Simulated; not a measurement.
# Phonons of LaAs under compression and expansion

LaAs (space group Fm3̄m, No. 225), a = 6.110 Å. Phonons computed with PBEsol in the unnamed code at this volume V and at 0.97 and 1.03 V.

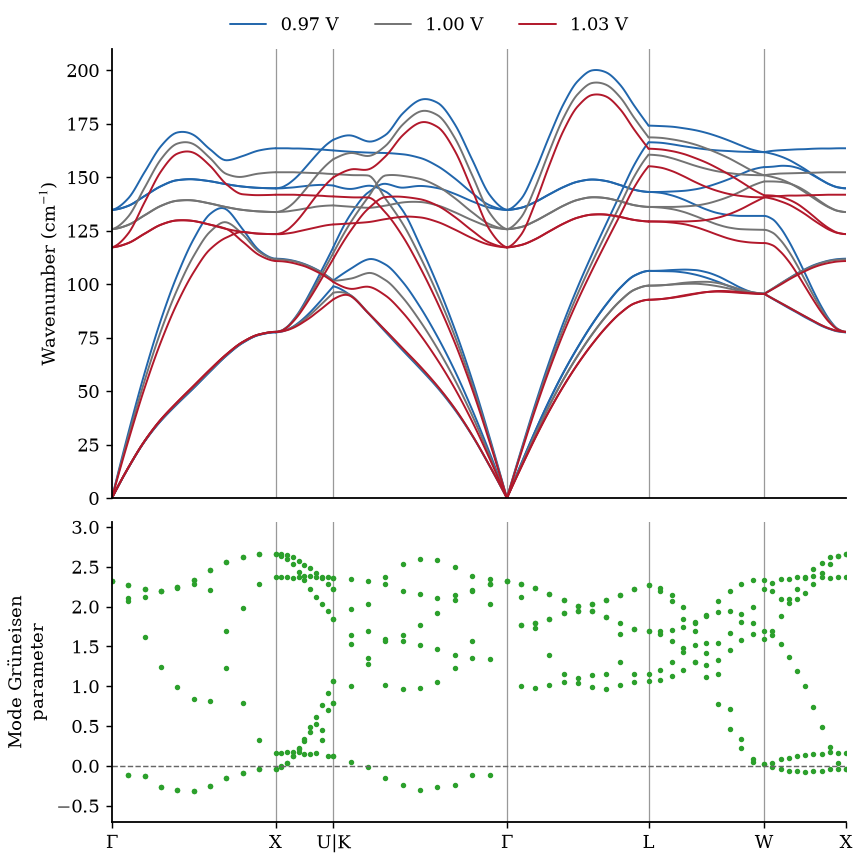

From 97 to 103 % of the volume the highest frequency goes from 200 cm⁻¹ to 188 cm⁻¹. Not every branch softens on expansion: branch 2 between X and Γ, about 30 % of the way from X hardens. The lower panel gives the mode Grüneisen parameters, −d ln ω / d ln V, one dot for each branch and wavevector. Their median on this path is 1.72. The lowest, −0.3, is negative: that mode hardens when the crystal expands.

Wall times in the study that this comes from, which may hold more runs than are used here (unnamed code, PBEsol, LaAs, 2 atoms, cutoff 420 eV), all on 4 threads of Arm Neoverse V1, shared host:

| run | k-mesh | q-mesh | runs | wall time |
| --- | --- | --- | --- | --- |
| SCF | 6×6×6 | – | 1 | 0.63 s |
| cell relaxation | 12×12×12 | – | 2 | 5.2 to 5.6 s each |
| DFPT phonons | 12×12×12 | – | 1 | 14 s |
| DFPT phonons | 12×12×12 | 4×4×4 | 3 | 6.8 to 7.1 min each |
| SCF | 12×12×12 | – | 2 | 1.4 to 1.5 s each |
